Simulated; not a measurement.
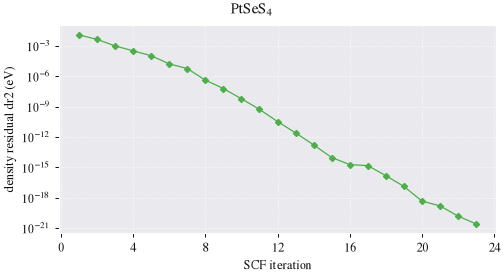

The plot shows the SCF iterations of a calculation: density residual dr2. The starting density is a sum of atomic densities corrected by a trained network.

PtSeS$_{4}$ (6 atoms in the cell), run with an electronic-structure code.

```
crystal:
  lattice:
    - [3.5787064811, 0.0, 0.0]
    - [-1.7893532405, 3.0992507253, 0.0]
    - [0.0, 0.0, 13.7785639917]
  atoms:
    - { symbol: Pt, position: [0.0, 0.0, 0.5] }
    - { symbol: Se, position: [0.0, 0.0, 0.0] }
    - { symbol: S, position: [0.6666666667, 0.3333333333, 0.5890337938] }
    - { symbol: S, position: [0.6666666667, 0.3333333333, 0.1062534597] }
    - { symbol: S, position: [0.3333333333, 0.6666666667, 0.8937465403] }
    - { symbol: S, position: [0.3333333333, 0.6666666667, 0.4109662062] }
basis:
  ecutwfc: 420
kpoints:
  mp_grid: { grid: [12, 12, 2] }
hamiltonian:
  xc: pbe
scf:
  occupations: { method: gaussian, width: 0.02 }
  convergence: { dr2_threshold: 1.0e-20 }
  max_iter: 80
output:
  forces: true
  eigenvalues: true
  stress: true
```

Launched with:
```bash
dft run input.yaml --threads 1 --pin off --max-ram 2560MiB --backend cpu --events-out ev --progress --plain --runs-dir out
```

Question: How did this run end?

Answer: The run converged; it took 23 iterations. The residual falls at every step.

Question: Is anything amiss with this input?

Answer: The input holds an odd setting (a threshold meant to be out of reach), but it does no harm here.

Run time: the run behind this (6 atoms in its input) took 13 s on one thread of Intel Xeon Platinum 8488C (Sapphire Rapids), with a peak memory of 0.5 GiB. The host was shared, so the time is rough. The program was a development build.
